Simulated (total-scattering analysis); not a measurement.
# S(Q) of aqueous NaI, 5.9 mol/kg

The sample is aqueous NaI, 5.9 mol/kg at 300 K, 964 atoms in a periodic box. The method: classical molecular dynamics, Joung-Cheatham ions (J. Phys. Chem. B 112, 9020 (2008)); SPC/E water (Berendsen, Grigera and Straatsma, J. Phys. Chem. 91, 6269 (1987)). The density is 1.48 g/cm³. All curves are averages over 12.5 ps.

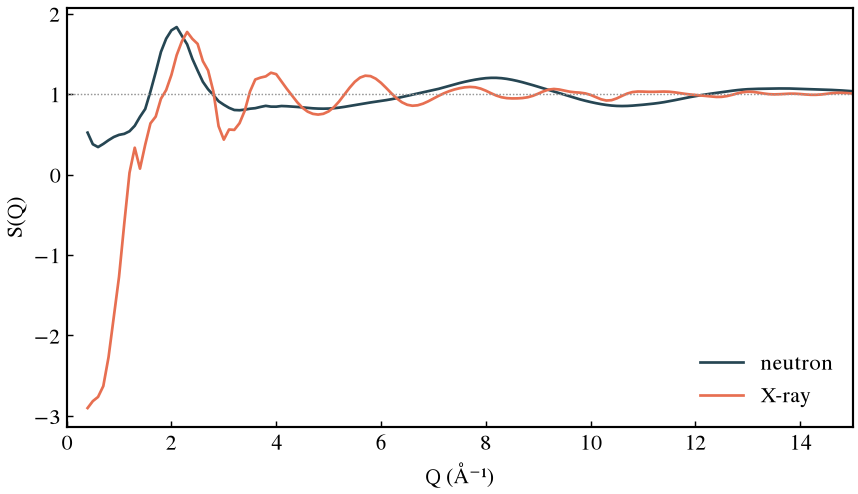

The X-ray curve is highest at Q = 2.29 Å⁻¹ (S ≈ 1.8), the neutron curve at 2.08 Å⁻¹ (S ≈ 1.8). The two differ because they weigh the pairs of atoms differently: I–O counts for 32 % with X-rays (at Q = 0, by the numbers of electrons) and 2 % with neutrons, H–H for 1 % and 44 %. For neutrons all hydrogen is taken as deuterium. A peak at 1.29 Å⁻¹, the first clear one of the X-ray curve, means a repeat length of 2π/1.29 = 4.87 Å. S(Q) may fall below zero in this (Faber–Ziman) form, because a smooth part from the difference between the atoms, ⟨f²⟩ − ⟨f⟩², is taken off first.

| pair (the largest shares) | share for X-rays at Q = 0 (%) | share for neutrons (%) |
| --- | --- | --- |
| H–H | 1.4 | 44.1 |
| O–H | 11.3 | 38.4 |
| I–O | 31.9 | 1.6 |
| O–O | 22.6 | 8.3 |
| I–I | 11.3 | 0.1 |
| I–H | 8.0 | 3.7 |

Unless a measurement is named, the values are calculated.

Cost of the run (LAMMPS, dynamics of 21799 steps in all, Na8H150I8O75, 964 atoms): 70 s of wall time on 1 thread of Arm Neoverse V2, shared host.
